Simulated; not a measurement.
## S_i (8-fold void) in MgS (Fm-3m), charge +1

Wanted: the geometry of S_i (8-fold void) at charge +1 in MgS (Fm-3m), and the states that it brings. We take a cell of 54 host atoms with 1 S put in.

Method: plane-wave PAW DFT, PBEsol; relaxation and single points of a defect supercell at fixed charge in a uniform background.

### Step 1. Starting point

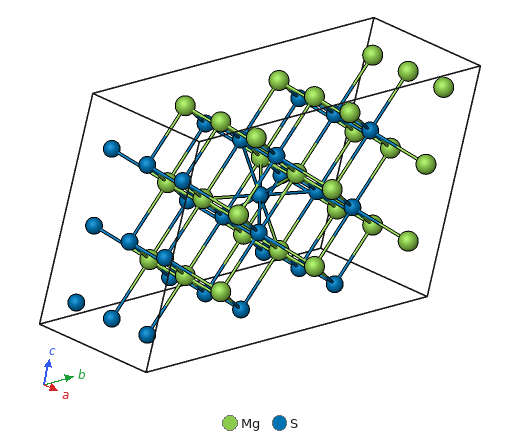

The starting structure, seen slightly off an axis (magnesium green, sulfur blue). Bonds to atoms that aren't drawn are left out.

The cell holds 55 atoms: 27 Mg and 28 S. Cell: a = 10.992 Å, b = 10.992 Å, c = 10.992 Å, α = 60.0°, β = 60.0°, γ = 60.0°. It derives from MgS (space group Fm-3m). Nearest the centre at fractional (0.250, 0.250, 0.917): S55 at 0.00 Å, Mg25 at 2.24 Å, S2 at 2.24 Å, S12 at 2.24 Å, Mg19 at 2.24 Å, Mg7 at 2.24 Å, S24 at 2.24 Å, Mg29 at 2.24 Å. The cell carries charge +1.

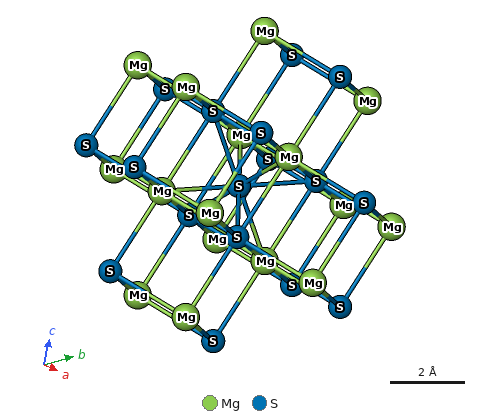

The atoms within 5 Å of the centre.

Structure file:

```xyz
55
Lattice="0.0000 7.7729 7.7729 7.7729 0.0000 7.7729 7.7729 7.7729 0.0000" Properties=species:S:1:pos:R:3 pbc="T T T"
Mg    0.0000    0.0000    0.0000
S     2.5910    2.5910    2.5910
Mg    2.5910    2.5910    0.0000
S     5.1819    5.1819    2.5910
Mg    5.1819    5.1819    0.0000
S     7.7729    7.7729    2.5910
Mg    2.5910    0.0000    2.5910
S     5.1819    2.5910    5.1819
Mg    5.1819    2.5910    2.5910
S     7.7729    5.1819    5.1819
Mg    7.7729    5.1819    2.5910
S    10.3638    7.7729    5.1819
Mg    5.1819    0.0000    5.1819
S     7.7729    2.5910    7.7729
Mg    7.7729    2.5910    5.1819
S    10.3638    5.1819    7.7729
Mg   10.3638    5.1819    5.1819
S    12.9548    7.7729    7.7729
Mg    0.0000    2.5910    2.5910
S     2.5910    5.1819    5.1819
Mg    2.5910    5.1819    2.5910
S     5.1819    7.7729    5.1819
Mg    5.1819    7.7729    2.5910
S     7.7729   10.3638    5.1819
Mg    2.5910    2.5910    5.1819
S     5.1819    5.1819    7.7729
Mg    5.1819    5.1819    5.1819
S     7.7729    7.7729    7.7729
Mg    7.7729    7.7729    5.1819
S    10.3638   10.3638    7.7729
Mg    5.1819    2.5910    7.7729
S     7.7729    5.1819   10.3638
Mg    7.7729    5.1819    7.7729
S    10.3638    7.7729   10.3638
Mg   10.3638    7.7729    7.7729
S    12.9548   10.3638   10.3638
Mg    0.0000    5.1819    5.1819
S     2.5910    7.7729    7.7729
Mg    2.5910    7.7729    5.1819
S     5.1819   10.3638    7.7729
Mg    5.1819   10.3638    5.1819
S     7.7729   12.9548    7.7729
Mg    2.5910    5.1819    7.7729
S     5.1819    7.7729   10.3638
Mg    5.1819    7.7729    7.7729
S     7.7729   10.3638   10.3638
Mg    7.7729   10.3638    7.7729
S    10.3638   12.9548   10.3638
Mg    5.1819    5.1819   10.3638
S     7.7729    7.7729   12.9548
Mg    7.7729    7.7729   10.3638
S    10.3638   10.3638   12.9548
Mg   10.3638   10.3638   10.3638
S    12.9548   12.9548   12.9548
S     9.0683    9.0683    3.8864
```

Screening for the image-charge correction: ε∞ = 5.53, ε0 = 14.81, from a response run on this crystal (DFPT, PBEsol) at that run's own cell.

The cell's shortest repeat is 11.0 Å.

The total moment is held at 1 μB.

### Step 2. Geometry, PBEsol

Each atom starts 0.05 Å or so off its site in a random direction: a symmetric start keeps its symmetry, and would miss off-centre moves and Jahn–Teller distortions. Forces are taken at one point at (¼, ¼, ¼). The cell holds 1 electron fewer than the neutral one, with a uniform background that keeps it neutral on the whole. The electron count is odd, so at least one spin is unpaired; this run locks the moment at 1 μB.

File qp1_M1.relax/input.yaml:

```yaml
crystal:
  lattice:
    - [0.0, 2.59095128, 2.59095128]
    - [2.59095128, 0.0, 2.59095128]
    - [2.59095128, 2.59095128, 0.0]
  atoms:
    - { symbol: Mg, position: [0.0, 0.0, 0.0] }
    - { symbol: S, position: [0.5, 0.5, 0.5] }
  supercell: [3, 3, 3]
  defects: [{ interstitial: { symbol: S, position: [0.25, 0.25, 0.916667] } }]
total_charge: 1
basis:
  ecutwfc: 420
  xc_grid: 2
hamiltonian:
  xc: pbesol
kpoints:
  mp_grid: { grid: [1, 1, 1], shift: [0.25, 0.25, 0.25] }
magnetization:
  spin_polarized: true
  initial_magnetization: 1
  spin_locking: { lock_magnetization: hard }
scf:
  occupations: { method: fixed }
  max_iter: 60
output:
  forces: true
  charged_corrections: { epsilon: 5.53, static_epsilon: 14.81 }
relax:
  f_tol: 0.02
  max_steps: 80
  random_displacement: { amplitude: 0.05, seed: 8961 }
checkpoint:
  write: "../qp1_M1.relax.run"
  compress: false
  write_wavefunctions: true
  write_every: 100000
```

Started as:

```console
$ dft run input.yaml --threads 4 --pin off --max-ram 7536MiB --backend cpu --events-out ev --progress --plain --runs-dir out
```

Numbers of over 12 decimals in the logs are rounded to 6 here.

Log:

```text
[... repeated set-up lines and file paths are left out, and long positions are rounded to six places ...]
Engine: dft, aarch64-unknown-linux-gnu
Pseudopotentials: kind: paw
Pseudopotential: Mg, paw, valence charge 10, recommended cutoff 420 eV (normal), Mg.paw
Pseudopotential: S, paw, valence charge 6, recommended cutoff 420 eV (normal), S.paw
Functional definition: PBEsol
  exchange = pbesol_x
  correlation = pbesol_c
Crystal: 55 atoms, lattice volume = 939.229 Å³
Basis set: ecut = 420 eV, 18197 PW (Γ), exchange–correlation on 150×150×150 points (8 copies of the dense FFT grid, shifted against one another)
Bands: 274, of which v1, the nominal top of the filled ones, is band 219 counted from 1 (218 counted from 0)
Symmetry: 1 space group operations
k-points: 1
Non-local potential: Mg, projectors of the file, l = 0: 3, l = 1: 2, l = 2: 1
Non-local potential: S, projectors of the file, l = 0: 2, l = 1: 2, l = 2: 2
PAW form: soft (Blöchl's): semilocal exchange-correlation on the pseudo side does not see the compensation charge
PAW frozen core: Mg, regenerated for the run's functional, and the local potential with it (the file was generated under x = pbe(κ = 0.804, μ = 0.219515), c = pbe(β = 0.066725))
PAW frozen core: S, regenerated for the run's functional, and the local potential with it (the file was generated under x = pbe(κ = 0.804, μ = 0.219515), c = pbe(β = 0.066725))
PAW one-centre angular grid: Mg, 110 points (default); XC on 64 Gauss nodes
PAW one-centre angular grid: S, 110 points (default); XC on 64 Gauss nodes
Initial density: superposition of atomic densities (chi_scale 0.1, normalization cell, long waves kept (reshape's long-wave potential 0.16 eV rms))
Starting moments: Σ|m| = 1 μB on 55 of 55 sites
Initial wavefunctions: pseudopotential atomic-orbital guess
Functional: x = pbesol(κ = 0.804, μ = 0.123457), c = pbesol(β = 0.046)
SCF iter   1: F=—  HF=-76480.639888 eV  |F-HF|=—  |Δ(HF+E_count)|=         —  Δρ=2.14e-2 (↑1.87e-2 ↓2.14e-2)  dr2=1.40e1  dr2_m=6.65e-2  M=1.000 μB ∫|m|=1.010 μB  β_m=0.30  ethr=3.10e-3  ⟨swp⟩=5.0  Hψ=1814  notcnv=0  defer=102
preconditioner: auto → Resta (q_TF=auto, 2.402 Å⁻¹)  ε∞=3.9  [insulator: Δε(μ)=0.240 eV  Ē_g=10.600 eV  n_scr=228 (ndim 8)  ℏωp=18.0 eV  f_vac=0.000  ε∞_Penn≈3.9]
spin=Collinear: Resta preconditioning applied to the charge; magnetization (m = ρ↑ − ρ↓) channel mixes plain (no charge-response kernel on spin).
SCF iter   2: F=—  HF=-76478.710692 eV  |F-HF|=—  |Δ(HF+E_count)|=    1.93e0  Δρ=1.47e-2 (↑1.30e-2 ↓1.47e-2)  dr2=5.91e0  dr2_m=3.91e-2  M=1.000 μB ∫|m|=1.020 μB  β_m=0.58  ethr=3.10e-3  ⟨swp⟩=3.0  Hψ=596  notcnv=0  defer=104
SCF iter   3: F=—  HF=-76477.991831 eV  |F-HF|=—  |Δ(HF+E_count)|=   7.19e-1  Δρ=2.88e-3 (↑2.78e-3 ↓2.88e-3)  dr2=2.44e-1  dr2_m=2.34e-3  M=1.000 μB ∫|m|=1.068 μB  β_m=0.71  ethr=1.35e-3  ⟨swp⟩=5.0  Hψ=992  notcnv=0  defer=105
SCF iter   4: F=—  HF=-76478.049750 eV  |F-HF|=—  |Δ(HF+E_count)|=   5.79e-2  Δρ=8.41e-4 (↑8.41e-4 ↓7.64e-4)  dr2=2.32e-2  dr2_m=3.05e-4  M=1.000 μB ∫|m|=1.090 μB  β_m=0.72  ethr=5.58e-5  ⟨swp⟩=4.0  Hψ=815  notcnv=0  defer=107
SCF iter   5: F=—  HF=-76478.054235 eV  |F-HF|=—  |Δ(HF+E_count)|=   4.48e-3  Δρ=1.69e-3 (↑1.69e-3 ↓5.01e-4)  dr2=3.89e-2  dr2_m=3.64e-3  M=1.000 μB ∫|m|=1.138 μB  β_m=0.72  ethr=5.30e-6  ⟨swp⟩=3.0  Hψ=682  notcnv=0  defer=107
SCF iter   6: F=—  HF=-76478.052647 eV  |F-HF|=—  |Δ(HF+E_count)|=   1.59e-3  Δρ=4.79e-4 (↑4.79e-4 ↓4.22e-4)  dr2=1.07e-3  dr2_m=1.52e-3  M=1.000 μB ∫|m|=1.160 μB  β_m=0.86  ethr=5.30e-6  ⟨swp⟩=2.5  Hψ=653  notcnv=0  defer=107
SCF iter   7: F=—  HF=-76478.058889 eV  |F-HF|=—  |Δ(HF+E_count)|=   6.24e-3  Δρ=1.56e-3 (↑1.56e-3 ↓7.09e-4)  dr2=1.74e-2  dr2_m=9.19e-3  M=1.000 μB ∫|m|=1.376 μB  β_m=0.86  ethr=2.45e-7  ⟨swp⟩=3.0  Hψ=1019  notcnv=0  defer=107
SCF iter   8: F=—  HF=-76478.072384 eV  |F-HF|=—  |Δ(HF+E_count)|=   1.35e-2  Δρ=1.43e-3 (↑1.43e-3 ↓7.95e-4)  dr2=2.18e-2  dr2_m=6.97e-3  M=1.000 μB ∫|m|=1.579 μB  β_m=0.93  ethr=2.45e-7  ⟨swp⟩=3.5  Hψ=1093  notcnv=0  defer=107
SCF iter   9: F=—  HF=-76478.075006 eV  |F-HF|=—  |Δ(HF+E_count)|=   2.62e-3  Δρ=9.62e-4 (↑9.62e-4 ↓2.27e-4)  dr2=7.11e-3  dr2_m=2.77e-3  M=1.000 μB ∫|m|=1.566 μB  β_m=0.97  ethr=2.45e-7  ⟨swp⟩=3.0  Hψ=1092  notcnv=0  defer=107
SCF iter  10: F=—  HF=-76478.080428 eV  |F-HF|=—  |Δ(HF+E_count)|=   5.42e-3  Δρ=4.96e-4 (↑1.96e-4 ↓4.96e-4)  dr2=2.58e-3  dr2_m=6.47e-4  M=1.000 μB ∫|m|=1.747 μB  β_m=0.89  ethr=2.45e-7  ⟨swp⟩=4.0  Hψ=1205  notcnv=0  defer=107
SCF iter  11: F=—  HF=-76478.080544 eV  |F-HF|=—  |Δ(HF+E_count)|=   1.16e-4  Δρ=2.82e-4 (↑2.82e-4 ↓2.31e-4)  dr2=9.81e-4  dr2_m=3.61e-4  M=1.000 μB ∫|m|=1.704 μB  β_m=0.94  ethr=2.45e-7  ⟨swp⟩=3.0  Hψ=1127  notcnv=0  defer=107
SCF iter  12: F=—  HF=-76478.080953 eV  |F-HF|=—  |Δ(HF+E_count)|=   4.09e-4  Δρ=2.02e-4 (↑1.67e-4 ↓2.02e-4)  dr2=2.03e-4  dr2_m=2.64e-4  M=1.000 μB ∫|m|=1.763 μB  β_m=0.97  ethr=2.25e-7  ⟨swp⟩=3.0  Hψ=1112  notcnv=0  defer=107
SCF iter  13: F=—  HF=-76478.081244 eV  |F-HF|=—  |Δ(HF+E_count)|=   2.91e-4  Δρ=2.34e-4 (↑1.36e-4 ↓2.34e-4)  dr2=4.71e-4  dr2_m=2.16e-4  M=1.000 μB ∫|m|=1.716 μB  β_m=0.99  ethr=4.65e-8  ⟨swp⟩=3.0  Hψ=1155  notcnv=0  defer=107
SCF iter  14: F=—  HF=-76478.081367 eV  |F-HF|=—  |Δ(HF+E_count)|=   1.23e-4  Δρ=2.20e-4 (↑2.20e-4 ↓7.99e-5)  dr2=3.74e-4  dr2_m=1.63e-4  M=1.000 μB ∫|m|=1.764 μB  β_m=0.99  ethr=4.65e-8  ⟨swp⟩=3.5  Hψ=1120  notcnv=0  defer=107
SCF iter  15: F=—  HF=-76478.081497 eV  |F-HF|=—  |Δ(HF+E_count)|=   1.30e-4  Δρ=7.73e-5 (↑7.73e-5 ↓5.10e-5)  dr2=6.43e-5  dr2_m=2.30e-5  M=1.000 μB ∫|m|=1.750 μB  β_m=1.00  ethr=4.65e-8  ⟨swp⟩=3.0  Hψ=998  notcnv=0  defer=107
SCF iter  16: F=—  HF=-76478.081516 eV  |F-HF|=—  |Δ(HF+E_count)|=   1.94e-5  Δρ=4.02e-5 (↑2.34e-5 ↓4.02e-5)  dr2=1.97e-5  dr2_m=4.72e-6  M=1.000 μB ∫|m|=1.740 μB  β_m=0.94  ethr=1.47e-8  ⟨swp⟩=3.0  Hψ=945  notcnv=0  defer=107
SCF iter  17: F=—  HF=-76478.081516 eV  |F-HF|=—  |Δ(HF+E_count)|=   6.26e-7  Δρ=3.04e-5 (↑1.91e-5 ↓3.04e-5)  dr2=9.66e-6  dr2_m=3.48e-6  M=1.000 μB ∫|m|=1.740 μB  β_m=0.97  ethr=2.29e-9  ⟨swp⟩=4.0  Hψ=1594  notcnv=0
SCF iter  18: F=—  HF=-76478.081518 eV  |F-HF|=—  |Δ(HF+E_count)|=   2.69e-6  Δρ=1.44e-5 (↑7.69e-6 ↓1.44e-5)  dr2=2.32e-6  dr2_m=7.02e-7  M=1.000 μB ∫|m|=1.742 μB  β_m=0.97  ethr=2.21e-9  ⟨swp⟩=4.5  Hψ=1652  notcnv=0
SCF iter  19: F=—  HF=-76478.081519 eV  |F-HF|=—  |Δ(HF+E_count)|=   6.68e-7  Δρ=4.45e-6 (↑3.63e-6 ↓4.45e-6)  dr2=3.67e-7  dr2_m=8.11e-8  M=1.000 μB ∫|m|=1.742 μB  β_m=0.92  ethr=5.32e-10  ⟨swp⟩=3.5  Hψ=1325  notcnv=0
[...]
relax step   6: F+E_penalty+E_count = -76484.27759392 eV  Δ(F+E_penalty+E_count) = -2.642e-1 eV  max|allowed force component| = 8.500e-1 eV/Å  Δτ_max = 0.2000 Å  (6 SCF iters, dr2 threshold 1.00e-4 eV, accepted)
relax step   7: F+E_penalty+E_count = -76484.43058151 eV  Δ(F+E_penalty+E_count) = -1.530e-1 eV  max|allowed force component| = 4.523e-1 eV/Å  Δτ_max = 0.1949 Å  (6 SCF iters, dr2 threshold 1.00e-4 eV, accepted)
relax step   8: F+E_penalty+E_count = -76484.57232647 eV  Δ(F+E_penalty+E_count) = -1.417e-1 eV  max|allowed force component| = 3.380e-1 eV/Å  Δτ_max = 0.2000 Å  (6 SCF iters, dr2 threshold 5.79e-5 eV, accepted)
relax step   9: F+E_penalty+E_count = -76484.64203730 eV  Δ(F+E_penalty+E_count) = -6.971e-2 eV  max|allowed force component| = 1.968e-1 eV/Å  Δτ_max = 0.2000 Å  (6 SCF iters, dr2 threshold 3.24e-5 eV, accepted)
relax step  10: F+E_penalty+E_count = -76484.66955645 eV  Δ(F+E_penalty+E_count) = -2.752e-2 eV  max|allowed force component| = 5.695e-2 eV/Å  Δτ_max = 0.1441 Å  (6 SCF iters, dr2 threshold 1.31e-5 eV, accepted)
relax step  11: F+E_penalty+E_count = -76484.67009795 eV  Δ(F+E_penalty+E_count) = -5.415e-4 eV  max|allowed force component| = 6.273e-2 eV/Å  Δτ_max = 0.0307 Å  (7 SCF iters, accepted)
SCF iter   1: F=—  HF=-76484.673368 eV  |F-HF|=—  |Δ(HF+E_count)|=         —  Δρ=4.63e-4 (↑3.66e-4 ↓4.63e-4)  dr2=6.00e-3  dr2_m=1.53e-4  M=1.000 μB ∫|m|=1.089 μB  β_m=0.30  ethr=1.53e-5  ⟨swp⟩=5.0  Hψ=977  notcnv=0  defer=107
SCF iter   2: F=—  HF=-76484.672728 eV  |F-HF|=—  |Δ(HF+E_count)|=   6.40e-4  Δρ=3.11e-4 (↑2.71e-4 ↓3.11e-4)  dr2=2.15e-3  dr2_m=6.55e-5  M=1.000 μB ∫|m|=1.089 μB  β_m=0.54  ethr=1.37e-6  ⟨swp⟩=1.5  Hψ=585  notcnv=0  defer=107
SCF iter   3: F=—  HF=-76484.672421 eV  |F-HF|=—  |Δ(HF+E_count)|=   3.07e-4  Δρ=7.57e-5 (↑7.35e-5 ↓7.57e-5)  dr2=1.21e-4  dr2_m=5.24e-6  M=1.000 μB ∫|m|=1.089 μB  β_m=0.65  ethr=4.92e-7  ⟨swp⟩=2.0  Hψ=819  notcnv=0  defer=103
SCF iter   4: F=—  HF=-76484.672434 eV  |F-HF|=—  |Δ(HF+E_count)|=   1.37e-5  Δρ=1.30e-5 (↑1.30e-5 ↓1.28e-5)  dr2=6.19e-6  dr2_m=1.37e-7  M=1.000 μB ∫|m|=1.089 μB  β_m=0.79  ethr=2.77e-8  ⟨swp⟩=2.0  Hψ=826  notcnv=0  defer=98
SCF iter   5: F=—  HF=-76484.672076 eV  |F-HF|=—  |Δ(HF+E_count)|=   3.58e-4  Δρ=3.25e-6 (↑2.98e-6 ↓3.25e-6)  dr2=5.94e-7  dr2_m=3.06e-9  M=1.000 μB ∫|m|=1.089 μB  β_m=0.87  ethr=1.42e-9  ⟨swp⟩=2.0  Hψ=671  notcnv=0  defer=98
iter 6 did not close the SCF: its close was put off for a magnetic moment that had not settled (scf_convergence_deferred on its scf_iter line)
SCF iter   6: F=-76484.672076 eV  HF=-76484.672076 eV  |F-HF|=4.42e-8  |Δ(HF+E_count)|=   6.15e-8  Δρ=9.99e-7 (↑8.04e-7 ↓9.99e-7)  dr2=6.76e-8  dr2_m=5.02e-10  M=1.000 μB ∫|m|=1.089 μB  β_m=0.88  ethr=2.29e-11  ⟨swp⟩=4.0  Hψ=1619  notcnv=0
SCF iter   7: F=-76484.672076 eV  HF=-76484.672076 eV  |F-HF|=2.49e-9  |Δ(HF+E_count)|=   8.82e-9  Δρ=2.93e-7 (↑2.73e-7 ↓2.93e-7)  dr2=4.50e-9  dr2_m=6.34e-11  M=1.000 μB ∫|m|=1.089 μB  ethr=1.55e-11  ⟨swp⟩=1.0  Hψ=1227  notcnv=0
SCF 12 converged in 7 iterations: F = -76484.672076 eV  dr2 = 4.50e-9
relax step  12: F+E_penalty+E_count = -76484.67207606 eV  Δ(F+E_penalty+E_count) = -1.978e-3 eV  max|allowed force component| = 1.992e-2 eV/Å  Δτ_max = 0.0175 Å  (7 SCF iters, accepted)
NSCF: frozen V_eff on 1 k-points
the band table was solved once a step of the walk had ended and its energy, with any forces and stress, was formed, with the checks that follow a solve (2329 applications of the Hamiltonian). They found nothing against the state; [...]
SCF converged after 7 iterations
Stability checked in part: among states of this total moment the steps that led to this state did not find it unstable. No probe was made; neither looks for a lower state of another moment (fixed_total_moment; see scf.lower_state_search)
Magnetization: 1.0000 μB (219.0000 up, 218.0000 down)
Absolute magnetization: 1.0868 μB (∫|ρ↑−ρ↓|, with the PAW one-centre terms)
Spin contamination: 0.0016 ħ² per cell (⟨S²⟩ above its minimum at these occupations)
Per-site moments (μB) at R_I (Å): [(0.00245585, 1.062425), (0.00732599, 1.052583), (0.00106043, 1.052583), [... 52 left out ...]
Free energy (F): -76484.672076 eV
Harris-Foulkes:  -76484.672076 eV  (|F-HF|=2.49e-9)
Internal energy: -76484.672076 eV  (E = F + TS)
E sigma→0 (E₀):  -76484.672076 eV
Fermi energy:    6.768745 (↑ 6.768745, ↓ 6.674194) eV
--- Per-component energies (eV) ---
  E_band       = -8774.216697
  E_kinetic    = 5120.394379
  E_local      = -44759.194906  (includes V_loc(G=0)·N_el)
  E_nonlocal   = 3383.208367
  E_hartree    = 15931.331665
  E_xc         = -3509.385532
  E_vxc        = -3508.721917  (∫ρ·V_xc dr)
  E_paw        = -23956.329348  (= ΣΔE_a)
  E_vpaw       = -872.565532  (= ΣTr[D̂ρ^β])
  E_aug_tail   = -0.000045  (compensation charges beyond the density's cutoff)
  E_ewald      = -28698.020517
  E_core_change = 3.323862  (= ΣΔE_core)
  E_smearing   = -0.000000  (= −TS)
  E_closure    = -0.000000  (closes the sum)
  E_deformation_potential = 13.909375  (in the stress; not in F)
  Σ components = -76484.672076   (vs F -76484.672076, Δ=0.00e0)
--- Forces (eV/Å), atoms counted from 1 ---
  atom   1  Mg     0.00181371    -0.00102602    -0.00160010
  atom   2  S     -0.01035480    -0.00309042     0.00025849
  [... 3 atoms left out ...]
  atom   6  S      0.00164265    -0.00341981     0.00321895
  atom   7  Mg    -0.00395242    -0.00087153     0.00420517
  [... 1 atom left out ...]
  atom   9  Mg     0.00013672     0.00349589    -0.00931338
  [... 2 atoms left out ...]
  atom  12  S     -0.00314198     0.00213528    -0.00272615
  [... 6 atoms left out ...]
  atom  19  Mg    -0.00820203     0.00412089    -0.00580430
  [... 4 atoms left out ...]
  atom  24  S     -0.00040777    -0.00053484    -0.00367228
  atom  25  Mg    -0.00246459    -0.01271530     0.00719236
  [... 3 atoms left out ...]
  atom  29  Mg     0.00907922    -0.00133731    -0.00329141
  [... 25 atoms left out ...]
  atom  55  S      0.00430172     0.00492562    -0.00389653
  max |Σ_I F_I| component: 1.70e-5 eV/Å
--- Charged-cell corrections in eV (Makov–Payne, q = +1.000 e, ε = 14.810) ---
  F (periodic)     = -76484.672076  (uncorrected; the corrections below are reported, never added to it)
  E_corr1          = +0.143378  (monopole, q²α_M/2εL)
  F Makov-Payne    = -76484.528698  (F + E_corr1; no measured alignment; for a localised charge, not one spread in a band: unchecked)
  no potential alignment in this run, which stands beside a crystal: run the host's input off dft write-host-input, and read the two finished runs by dft place-levels (neither reads a slab, a wire or a sheet, whose cell leaves a vacuum)
--- Band table (eV) ---
  k-point 0 ↑: bands = ["-67.8240", "-67.8237", "-67.6735", "-67.6731", [... 266 left out ...] "14.0140", "14.0353", "14.1393", "14.1622"]
  k-point 0 ↓: bands = ["-67.8246", "-67.8244", "-67.6736", "-67.6732", [... 266 left out ...] "14.0231", "14.0432", "14.1550", "14.1733"]
--- Relaxed structure (12 steps of the walk, 12 accepted, 0 SCFs on fresh bases) ---
  F+E_penalty+E_count = -76484.67207606 eV   max|allowed force component| = 1.992e-2 eV/Å
  atoms:
    - { symbol: Mg, position: [0.002167, -0.001037, 0.000521] }
    - { symbol: S, position: [0.168642, 0.161793, 0.170625] }
    [... 3 atoms left out ...]
    - { symbol: S, position: [0.170121, 0.162670, 0.833902] }
    - { symbol: Mg, position: [-0.002618, 0.324329, 0.008538] }
    [... 1 atom left out ...]
    - { symbol: Mg, position: [-0.000547, 0.327215, 0.338132] }
    [... 2 atoms left out ...]
    - { symbol: S, position: [0.074820, 0.589193, 0.834918] }
    [... 6 atoms left out ...]
    - { symbol: Mg, position: [0.336778, -0.004721, 0.001426] }
    [... 4 atoms left out ...]
    - { symbol: S, position: [0.510084, 0.153844, 0.834971] }
    - { symbol: Mg, position: [0.348140, 0.311981, 0.031944] }
    [... 3 atoms left out ...]
    - { symbol: Mg, position: [0.351721, 0.315389, 0.638305] }
    [... 25 atoms left out ...]
    - { symbol: S, position: [0.260557, 0.403377, 0.834914] }
```

It took 5.1 min on 4 threads of Arm Neoverse V1, shared host; peak memory 2.8 GiB; 20 min of CPU time.

(Part 1 of 2 ends here.)

[Logs are printed without paths, hosts, clocks, repeated set-up lines and the standing remarks that a program may print on its own settings, such as how far it seeks lower states.]

[Hosts, paths, dates, database ids (printed as entryN), source tags and the programs' standing remarks are cut or masked in the printed files.]

[A defect's name tells the site on which it was built; relaxed atoms can leave that site.]

[For some hosts the program warned that the k-mesh of the response run may be too coarse for force constants and the static dielectric constant; such warnings are not shown here.]
